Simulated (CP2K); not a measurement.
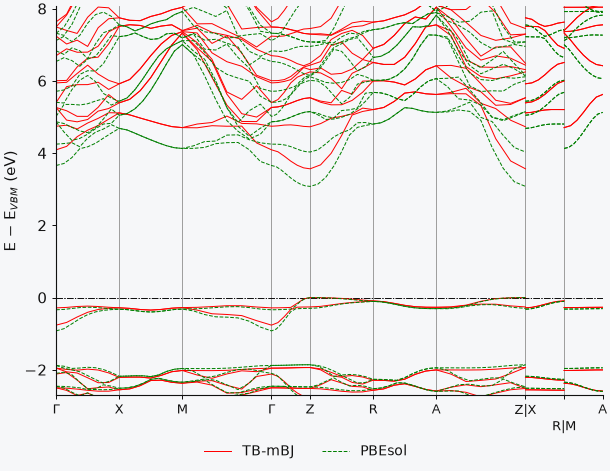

Band structures of BaHCl, space group P4/nmm (No. 129), 6 atoms in the cell (a = 4.408 Å, c = 7.202 Å (tetragonal axes)), by two methods on the same cell. Each is counted from its own valence-band top.

What changes from one method to the other?

TB-mBJ gives a gap of 3.57 eV along the path and PBEsol gives a gap of 3.08 eV along the path.

Settings. TB-mBJ: POTENTIAL_UZH Ba GTH-PBE-q10, Cl GTH-PBE-q7, H GTH-PBE-q1; TZVP-MOLOPT-PBE-GTH basis, no spin polarisation, no spin-orbit coupling, 6×6×4 k mesh, Fermi-Dirac smearing of 0.05 eV (CP2K 2026.2). PBEsol: POTENTIAL_UZH Ba GTH-PBE-q10, Cl GTH-PBE-q7, H GTH-PBE-q1; TZVP-MOLOPT-PBE-GTH basis, no spin polarisation, no spin-orbit coupling, 6×6×4 k mesh, Fermi-Dirac smearing of 0.01 eV (CP2K 2026.2).

Bands are joined in order of energy. The potentials were made for another functional. The basis of atomic orbitals isn't converged, which shifts gaps and empty levels. TB-mBJ: this is a model potential without an energy functional, so only levels have meaning. TB-mBJ: with pseudopotentials the parameter c of TB-mBJ lacks the core density, which can leave the gap too small. LDA, GGA and most meta-GGA functionals understate gaps.

Wall times with 6 atoms in the input: PBEsol band structure, 20 s; TB-mBJ band structure, 58 s. They ran on 4 MPI ranks of Arm Neoverse V2. Launch command: `OMP_NUM_THREADS=1 mpirun -n 4 cp2k.psmp -i bahcl_bands.inp -o bahcl_bands.out`. This isn't a like-for-like benchmark. The hosts were shared with other jobs, which can slow a run.
